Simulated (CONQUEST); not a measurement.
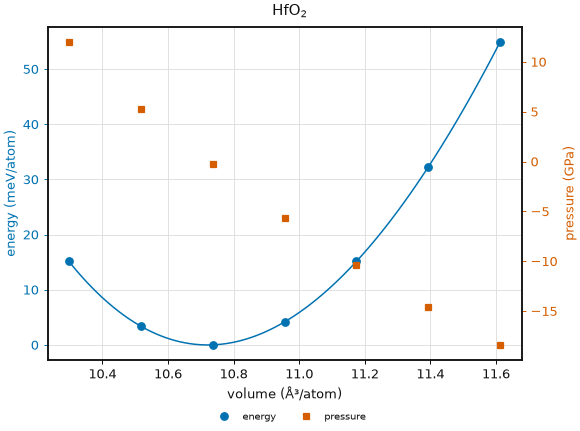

The figure shows the energy and pressure against volume for HfO₂, space group Pca2_1 (No. 29).

Cell as given: a = 5.005 Å, b = 5.033 Å, c = 5.219 Å, α = 90.00°, β = 90.00°, γ = 90.00°; 12 atoms.

Computed with CONQUEST 1.3: DFT in numerical atomic orbitals with pseudopotentials, no spin polarisation; energies at scaled volumes of the given cell, shape and fractions fixed, counted from the fit's minimum, third-order Birch-Murnaghan fit. Level: LDA.

- k mesh: 4×4×4
- occupations: Fermi–Dirac
- smearing width: 0.05 eV
- potentials: PseudoDojo NC LDA
- program settings: basis DZP, grid points 60,60,60

What equilibrium volume and bulk modulus follow from the curve?

Answer. A third-order Birch–Murnaghan fit gives V0 = 10.72 Å³/atom, B0 = 271 GPa and B′ = 4.0.

How does the pressure vary with volume?

Answer. It falls from 12.01 GPa at volume 10.30 Å³/atom to −18.39 GPa at 11.61 Å³/atom, and changes sign near 10.72 Å³/atom.

Note: shape and atomic fractions are frozen while scaling, which makes layered, chain and framework solids too stiff.

Time and hardware: the LDA equation of state behind this took 16 min (wall time) on one thread of Intel Xeon Gold 6455B (Sapphire Rapids). The host was shared, so the time is rough.
